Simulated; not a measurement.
# CHAl (singlet): one geometry, many settings at distance C2–H3 = 3.711 Å

Aim: run CHAl (singlet) at one geometry under a spread of methods and options, and see what each costs and gives.

Computed with an electronic-structure code, Gaussian basis. Level: the settings change from run to run.

11 further runs of the same task are left out: 10 that didn't finish, 1 set aside as unsound or not needed.

### Step 1. What is computed

The geometry derives from a PBE0/def2-TZVP stationary point (not a proven minimum). One bond is set to the value named and the two fragments are kept rigid.

3 atoms, charge 0, spin multiplicity 1.

Atoms are counted from 1 here; the program's logs count them from 0.

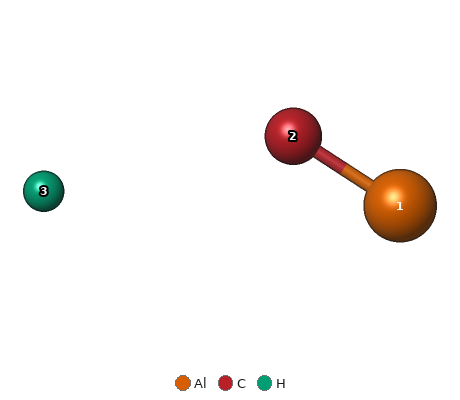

The structure; aluminium orange, carbon red, hydrogen teal; atoms are numbered from 1 in the order of the file.

Geometry (Å):

| atom | x (Å) | y (Å) | z (Å) |
| --- | --- | --- | --- |
| Al1 | 0.0000 | -0.0091 | 0.6712 |
| C2 | 0.0000 | -0.1677 | -1.1725 |
| H3 | 0.0000 | 2.2425 | -3.9943 |

### Step 2. BCCD on RHF/6-31G

File in.yaml:

```yaml
crystal:
  periodic: [false, false, false]
  atoms:
    - {symbol: Al, position_ang: [0.000000, -0.009117, 0.671157]}
    - {symbol: C, position_ang: [0.000000, -0.167707, -1.172520]}
    - {symbol: H, position_ang: [0.000000, 2.242458, -3.994333]}
basis:
  gaussian: {orbitals: 6-31G}
magnetization: {spin_polarized: false}
correlation: {method: bccd, electrons: all}
```

Started as:

```bash
dft run in.yaml --threads 1 --pin off --events-out ev --progress --plain --max-ram 2393MiB
```

The log of the run:

```text
Functional definition: HF
  name "HF"
  cite "Fock, Z. Phys. 61, 126 (1930) doi:10.1007/BF01340294"
  parent pbe
  exchange = exact_x
  correlation = 0
298 factors; integrals over basis functions are off by at most 1.0e-4 eV
mean field evaluation 1: about -7612.3889 eV, gradient 1.3e1 eV
mean field evaluation 2: about -7612.3898 eV, gradient 1.3e1 eV
mean field evaluation 4: about -7614.3961 eV, gradient 5.3e0 eV
mean field evaluation 8: about -7614.7509 eV, gradient 5.9e-1 eV
mean field evaluation 16: about -7614.8081 eV, gradient 4.6e-3 eV
mean field evaluation 32: about -7614.9216 eV, gradient 1.7e-6 eV
mean field evaluation 64: about -7613.8590 eV, gradient 6.4e-1 eV
mean field evaluation 96: about -7613.9438 eV, gradient 3.6e-1 eV
mean field evaluation 128: about -7614.9085 eV, gradient 4.1e-1 eV
mean field evaluation 160: about -7614.6378 eV, gradient 2.1e0 eV
mean field evaluation 192: about -7613.9570 eV, gradient 1.1e0 eV
mean field evaluation 224: about -7585.7365 eV, gradient 4.5e1 eV
mean field evaluation 256: about -7613.9442 eV, gradient 7.6e-1 eV
mean field evaluation 288: about -7613.8752 eV, gradient 2.6e0 eV
mean field evaluation 320: about -7613.8713 eV, gradient 2.7e0 eV
mean field evaluation 352: about -7596.5991 eV, gradient 6.0e1 eV
mean field evaluation 384: about -7613.8560 eV, gradient 5.2e0 eV
mean field evaluation 416: about -7613.7054 eV, gradient 5.6e0 eV
mean field evaluation 448: about -7613.5676 eV, gradient 5.2e0 eV
mean field evaluation 480: about -7608.7953 eV, gradient 2.0e0 eV
mean field evaluation 512: about -7612.2790 eV, gradient 8.3e-1 eV
mean field evaluation 544: about -7600.8009 eV, gradient 7.1e-1 eV
mean field evaluation 576: about -7613.4615 eV, gradient 5.2e0 eV
mean field evaluation 608: about -7613.9305 eV, gradient 1.5e0 eV
mean field evaluation 640: about -7613.9450 eV, gradient 6.3e-1 eV
mean field evaluation 672: about -7593.8016 eV, gradient 4.1e1 eV
mean field evaluation 704: about -7614.0859 eV, gradient 6.3e-1 eV
mean field evaluation 736: about -7611.7498 eV, gradient 8.7e-1 eV
mean field evaluation 768: about -7614.8081 eV, gradient 5.1e-6 eV
mean field -7614.92163366 eV, -279.8432084579 hartree, gradient 1.5e-6 eV, S^2 0.000000; 17 other end points of the search recorded, 0 dependent functions left out; unrestricted orbitals would lower it
mean field evaluation 800: about -7614.0457 eV, gradient 9.7e0 eV
mean field evaluation 832: about -7614.3961 eV, gradient 3.8e0 eV
mean field evaluation 864: about -7620.8848 eV, gradient 4.5e-1 eV
mean field evaluation 896: about -7620.8886 eV, gradient 1.8e-3 eV
mean field evaluation 928: about -7620.5125 eV, gradient 2.5e0 eV
mean field evaluation 960: about -7620.8925 eV, gradient 7.0e-2 eV
mean field evaluation 992: about -7620.8913 eV, gradient 1.2e-1 eV
mean field evaluation 1024: about -7620.8928 eV, gradient 1.5e-2 eV
mean field evaluation 1056: about -7620.8871 eV, gradient 1.3e-2 eV
mean field evaluation 1088: about -7620.8886 eV, gradient 8.4e-3 eV
mean field evaluation 1120: about -7620.6464 eV, gradient 8.7e-2 eV
mean field evaluation 1152: about -7620.8803 eV, gradient 6.7e-3 eV
mean field evaluation 1184: about -7613.3243 eV, gradient 1.1e1 eV
mean field evaluation 1216: about -7614.8039 eV, gradient 6.1e-1 eV
mean field evaluation 1248: about -7613.9394 eV, gradient 3.5e0 eV
mean field evaluation 1280: about -7613.8543 eV, gradient 1.0e-4 eV
determinant -7614.92163366 eV, -279.8432084579 hartree, with singles and doubles -7621.21313825 eV, -280.0744169868 hartree
determinant -7614.80812068 eV, -279.8390369328 hartree, with singles and doubles -7621.39471174 eV, -280.0810896897 hartree
determinant -7613.72263060 eV, -279.7991459079 hartree, with singles and doubles -7620.98213603 eV, -280.0659278120 hartree
determinant -7612.34226204 eV, -279.7484182989 hartree, with singles and doubles -7617.73732650 eV, -279.9466832610 hartree
determinant -7612.28547435 eV, -279.7463313900 hartree, with singles and doubles -7617.37245511 eV, -279.9332744848 hartree
determinant -7614.92163366 eV, -279.8432084579 hartree, with singles and doubles -7622.13126583 eV, -280.1081575531 hartree
determinant -7614.80812068 eV, -279.8390369328 hartree, with singles and doubles -7622.60614908 eV, -280.1256091907 hartree
determinant -7613.72263060 eV, -279.7991459079 hartree, with singles and doubles -7622.63327539 eV, -280.1266060642 hartree
unrestricted determinant -7620.89264857 eV, -280.0626392084 hartree, S^2 2.5854
reference -7613.72263060 eV, -279.7991459079 hartree; 10, 10 occupied and 14, 14 virtual orbitals, 298 factors
second order -6.80865593 eV of doubles, -0.00000000 eV of singles
cycle   1  -8.81097002 eV  change    1.0e-1 eV  update   3.5e-1
cycle   2  -9.11157879 eV  change   -3.0e-1 eV  update   1.9e-1
cycle   3  -8.99062236 eV  change    1.2e-1 eV  update   1.4e-1
cycle   4  -9.09325808 eV  change   -1.0e-1 eV  update   9.2e-2
cycle   5  -9.03175483 eV  change    6.2e-2 eV  update   6.5e-2
cycle   6  -9.06660559 eV  change   -3.5e-2 eV  update   4.3e-2
cycle   7  -9.04962890 eV  change    1.7e-2 eV  update   1.2e-2
cycle   8  -9.04632804 eV  change    3.3e-3 eV  update   8.4e-3
cycle   9  -9.15433021 eV  change   -1.1e-1 eV  update   8.5e-3
cycle  10  -9.19525970 eV  change   -4.1e-2 eV  update   5.3e-3
cycle  11  -9.23776468 eV  change   -4.3e-2 eV  update   4.8e-3
cycle  12  -9.25581575 eV  change   -1.8e-2 eV  update   3.7e-3
cycle  13  -9.28632266 eV  change   -3.1e-2 eV  update   2.6e-3
cycle  14  -9.28781935 eV  change   -1.5e-3 eV  update   1.4e-3
cycle  15  -9.28733116 eV  change    4.9e-4 eV  update   9.0e-4
cycle  16  -9.28610567 eV  change    1.2e-3 eV  update   6.7e-4
cycle  17  -9.28146782 eV  change    4.6e-3 eV  update   5.3e-4
cycle  18  -9.27946146 eV  change    2.0e-3 eV  update   4.1e-4
cycle  19  -9.27480993 eV  change    4.7e-3 eV  update   3.0e-4
cycle  20  -9.27290427 eV  change    1.9e-3 eV  update   1.7e-4
cycle  21  -9.27265681 eV  change    2.5e-4 eV  update   1.0e-4
cycle  22  -9.27291976 eV  change   -2.6e-4 eV  update   6.8e-5
cycle  23  -9.27318633 eV  change   -2.7e-4 eV  update   4.9e-5
cycle  24  -9.27323447 eV  change   -4.8e-5 eV  update   3.9e-5
cycle  25  -9.27322634 eV  change    8.1e-6 eV  update   2.9e-5
cycle  26  -9.27313597 eV  change    9.0e-5 eV  update   1.7e-5
cycle  27  -9.27306257 eV  change    7.3e-5 eV  update   9.9e-6
cycle  28  -9.27303669 eV  change    2.6e-5 eV  update   5.2e-6
cycle  29  -9.27302962 eV  change    7.1e-6 eV  update   2.5e-6
cycle  30  -9.27302339 eV  change    6.2e-6 eV  update   2.1e-6
WARN: these amplitudes may be one of several solutions (largest doubles amplitude 1.00, level shift 9.35 eV)
Total energy: -7622.99565399 eV, -280.1399232322 hartree
```

It took 5.5 s on 1 thread of Intel Xeon Platinum 8259CL at 2.50GHz, shared host.

From the report: correlation -9.2730 eV; largest double amplitude 1.00. The report flags that the cluster equations may have other roots.

### Step 3. HF/6-31G

Edit in.yaml of step 2 so:

```diff
@@ -8,3 +8,4 @@
   gaussian: {orbitals: 6-31G}
-magnetization: {spin_polarized: false}
-correlation: {method: bccd, electrons: all}
+magnetization: {spin_polarized: true, initial_magnetization: 0}
+hamiltonian: {xc: hf, pseudopotentials: {relativity: none}}
+output: {forces: true, orbitals: {seedname: orbitals}}
```

The command is unchanged.

The log of the run:

```text
Functional definition: HF
  name "HF"
  cite "Fock, Z. Phys. 61, 126 (1930) doi:10.1007/BF01340294"
  parent pbe
  exchange = exact_x
  correlation = 0
298 factors; integrals over basis functions are off by at most 1.0e-4 eV
mean field evaluation 1: about -7612.3889 eV, gradient 9.3e0 eV
mean field evaluation 2: about -7612.3898 eV, gradient 9.3e0 eV
mean field evaluation 4: about -7614.3961 eV, gradient 3.8e0 eV
mean field evaluation 8: about -7614.7509 eV, gradient 4.2e-1 eV
mean field evaluation 16: about -7614.8081 eV, gradient 4.1e-3 eV
mean field evaluation 32: about -7619.4895 eV, gradient 5.7e-1 eV
mean field evaluation 64: about -7620.8886 eV, gradient 3.2e-2 eV
mean field evaluation 96: about -7620.8846 eV, gradient 6.4e-2 eV
mean field evaluation 128: about -7620.8757 eV, gradient 1.5e0 eV
mean field evaluation 160: about -7615.0504 eV, gradient 9.4e0 eV
mean field evaluation 192: about -7619.3298 eV, gradient 1.4e0 eV
mean field evaluation 224: about -7620.8926 eV, gradient 5.1e-3 eV
mean field evaluation 256: about -7620.8861 eV, gradient 8.0e-3 eV
mean field evaluation 288: about -7620.3714 eV, gradient 2.7e0 eV
mean field evaluation 320: about -7620.8884 eV, gradient 1.4e-2 eV
mean field evaluation 352: about -7619.4451 eV, gradient 4.5e-1 eV
mean field evaluation 384: about -7617.9567 eV, gradient 2.3e0 eV
mean field evaluation 416: about -7616.0477 eV, gradient 6.0e0 eV
mean field evaluation 448: about -7616.6205 eV, gradient 4.7e0 eV
mean field evaluation 480: about -7620.8801 eV, gradient 2.9e-6 eV
mean field evaluation 512: about -7614.7972 eV, gradient 5.2e-1 eV
mean field evaluation 544: about -7615.9799 eV, gradient 7.4e0 eV
mean field evaluation 576: about -7620.8901 eV, gradient 7.9e-2 eV
mean field evaluation 608: about -7620.3857 eV, gradient 2.6e0 eV
mean field -7620.89264857 eV, -280.0626392084 hartree, gradient 1.9e-6 eV, S^2 2.585409; 18 other end points of the search recorded, 0 dependent functions left out
the calculation of the forces begins
reference -7620.89264857 eV, -280.0626392084 hartree; 10, 10 occupied and 14, 14 virtual orbitals, 298 factors
Total energy: -7620.89264857 eV, -280.0626392084 hartree
Atom 0 at     0.000000    -0.009117     0.671157 Å, force     0.000000     0.091987     1.055542 eV/Å
Atom 1 at     0.000000    -0.167707    -1.172520 Å, force    -0.000000    -0.087706    -1.061464 eV/Å
Atom 2 at     0.000000     2.242458    -3.994333 Å, force    -0.000000    -0.004281     0.005922 eV/Å
Dipole moment:     0.000000     0.039351     0.453667 e Å
```

Wall time 3.6 s (1 thread of Intel Xeon Platinum 8259CL at 2.50GHz, shared host).

From the report: ⟨S²⟩ of the determinant 2.585 (pure singlet: 0.00). The determinant is far from a pure spin state, so its energy mixes those of several spin states (harmless only where they are near-degenerate, as at dissociation).

### Step 4. BCCD(T)/cc-pVTZ

File in.yaml:

```yaml
crystal:
  periodic: [false, false, false]
  atoms:
    - {symbol: Al, position_ang: [0.000000, -0.009117, 0.671157]}
    - {symbol: C, position_ang: [0.000000, -0.167707, -1.172520]}
    - {symbol: H, position_ang: [0.000000, 2.242458, -3.994333]}
basis:
  gaussian: {orbitals: cc-pVTZ, fitting: {mean_field: def2-universal-jkfit}}
magnetization: {spin_polarized: false}
hamiltonian: {xc: {name: PBE}}
correlation: {method: bccd_t, electrons: outside_noble_gas}
scf: {lower_state_search: light}
```

The command is unchanged.

The log of the run:

```text
Functional definition: PBE
  name "PBE"
  cite "Perdew, Burke & Ernzerhof, Phys. Rev. Lett. 77, 3865 (1996) doi:10.1103/PhysRevLett.77.3865"
  parent pbe
  parameter kappa = 0.804
  parameter beta = 0.06672455060314922
  exchange = pbe_x(kappa = kappa, mu = beta*pi^2/3)
  correlation = pbe_c(beta = beta)
221 factors; integrals over basis functions are off by at most 1.6e0 eV
mean field evaluation 1: about -7591.6046 eV, gradient 1.1e2 eV
mean field evaluation 2: about -7591.6041 eV, gradient 1.1e2 eV
mean field evaluation 4: about -7536.6148 eV, gradient 1.8e2 eV
mean field evaluation 8: about -7634.2501 eV, gradient 7.7e0 eV
mean field evaluation 16: about -7634.7844 eV, gradient 1.3e-6 eV
mean field evaluation 32: about -7634.3549 eV, gradient 7.0e-7 eV
mean field evaluation 64: about -7634.7841 eV, gradient 9.5e-2 eV
mean field evaluation 96: about -7634.1877 eV, gradient 9.8e0 eV
mean field evaluation 128: about -7634.0629 eV, gradient 1.6e0 eV
mean field evaluation 160: about -7631.3102 eV, gradient 1.5e1 eV
mean field -7634.78437309 eV, -280.5731506682 hartree, gradient 1.2e-6 eV, S^2 0.000000; 13 other end points of the search recorded, 0 dependent functions left out; unrestricted orbitals would lower it
mean field evaluation 192: about -7622.1756 eV, gradient 6.0e0 eV
unrestricted determinant -7622.79133859 eV, -280.1324147798 hartree, S^2 2.2405
6 core orbitals not correlated: weight in the atoms' cores, before any rotation towards them, 1.000 or more for the frozen orbitals, at most 0.000 for the correlated occupied ones
reference -7615.30312626 eV, -279.8572280521 hartree; 4, 4 occupied and 68, 68 virtual orbitals, 221 factors
second order -10.43262020 eV of doubles, -0.77678645 eV of singles
cycle   1  -7.76188387 eV  change    -1.2e0 eV  update   1.8e-1
cycle   2  -8.61091218 eV  change   -8.5e-1 eV  update   1.1e-1
cycle   3  -9.00488741 eV  change   -3.9e-1 eV  update   9.1e-2
cycle   4  -9.33312402 eV  change   -3.3e-1 eV  update   7.2e-2
cycle   5  -9.54725533 eV  change   -2.1e-1 eV  update   5.9e-2
cycle   6  -10.24086113 eV  change   -6.9e-1 eV  update   4.7e-2
cycle   7  -10.29322163 eV  change   -5.2e-2 eV  update   1.6e-2
cycle   8  -10.19943550 eV  change    9.4e-2 eV  update   1.3e-2
cycle   9  -10.29844209 eV  change   -9.9e-2 eV  update   1.4e-2
cycle  10  -10.39958874 eV  change   -1.0e-1 eV  update   8.0e-3
cycle  11  -10.34557588 eV  change    5.4e-2 eV  update   9.2e-3
cycle  12  -10.33281097 eV  change    1.3e-2 eV  update   4.9e-3
cycle  13  -10.32711559 eV  change    5.7e-3 eV  update   5.2e-3
cycle  14  -10.36165070 eV  change   -3.5e-2 eV  update   5.5e-3
cycle  15  -10.37432240 eV  change   -1.3e-2 eV  update   3.4e-3
cycle  16  -10.37832313 eV  change   -4.0e-3 eV  update   2.9e-3
cycle  17  -10.37368168 eV  change    4.6e-3 eV  update   2.5e-3
cycle  18  -10.39844070 eV  change   -2.5e-2 eV  update   1.7e-3
cycle  19  -10.37949584 eV  change    1.9e-2 eV  update   1.9e-3
cycle  20  -10.38720123 eV  change   -7.7e-3 eV  update   7.6e-4
cycle  21  -10.37976465 eV  change    7.4e-3 eV  update   6.7e-4
cycle  22  -10.37699881 eV  change    2.8e-3 eV  update   2.8e-4
cycle  23  -10.37981808 eV  change   -2.8e-3 eV  update   3.6e-4
cycle  24  -10.38167403 eV  change   -1.9e-3 eV  update   1.4e-4
cycle  25  -10.38070546 eV  change    9.7e-4 eV  update   9.4e-5
cycle  26  -10.38091753 eV  change   -2.1e-4 eV  update   3.8e-5
cycle  27  -10.38074980 eV  change    1.7e-4 eV  update   2.9e-5
cycle  28  -10.38076148 eV  change   -1.2e-5 eV  update   1.5e-5
cycle  29  -10.38074822 eV  change    1.3e-5 eV  update   1.1e-5
cycle  30  -10.38074984 eV  change   -1.6e-6 eV  update   7.7e-6
cycle  31  -10.38075786 eV  change   -8.0e-6 eV  update   4.8e-6
cycle  32  -10.38078338 eV  change   -2.6e-5 eV  update   3.5e-6
cycle  33  -10.38077679 eV  change    6.6e-6 eV  update   2.2e-6
cycle  34  -10.38077552 eV  change    1.3e-6 eV  update   1.5e-6
perturbative correction -1.94196299 eV, -0.0713658235 hartree
WARN: the results are in doubt because among natural orbitals full CI differs from the method by +0.385 eV
Total energy: -7627.62586476 eV, -280.3100803395 hartree
In doubt: among natural orbitals full CI differs from the method by +0.385 eV
```

Wall time 16 s (1 thread of Intel Xeon Platinum 8259CL at 2.50GHz, shared host).

From the report: correlation -12.3227 eV; largest double amplitude 0.76. The program marks this result as in doubt; its last lines say why.

### Step 5. All runs side by side

 † marks a result that the program doubts.

| level | correlated | functions | energy (eV) | time |
| --- | --- | --- | --- | --- |
| BCCD on RHF/6-31G † | all | 24 | -7622.9957 | 5.5 s |
| HF/6-31G |  | 24 | -7620.8926 | 3.6 s |
| BCCD(T)/cc-pVTZ (on PBE orbitals) † | outside noble gas | 78 | -7627.6259 | 16 s |

### Step 6. What came out

| quantity | value |
| --- | --- |
| runs | 3 |
| quickest | HF/6-31G, 3.6 s |
| slowest | BCCD(T)/cc-pVTZ (on PBE orbitals) †, 16 s |

Total energies in different bases, with other cores or another treatment of relativity can't be set against each other. BCCD(T)/cc-pVTZ (on PBE orbitals) † took 4 times as long as HF/6-31G; the jobs differ in more than the method.
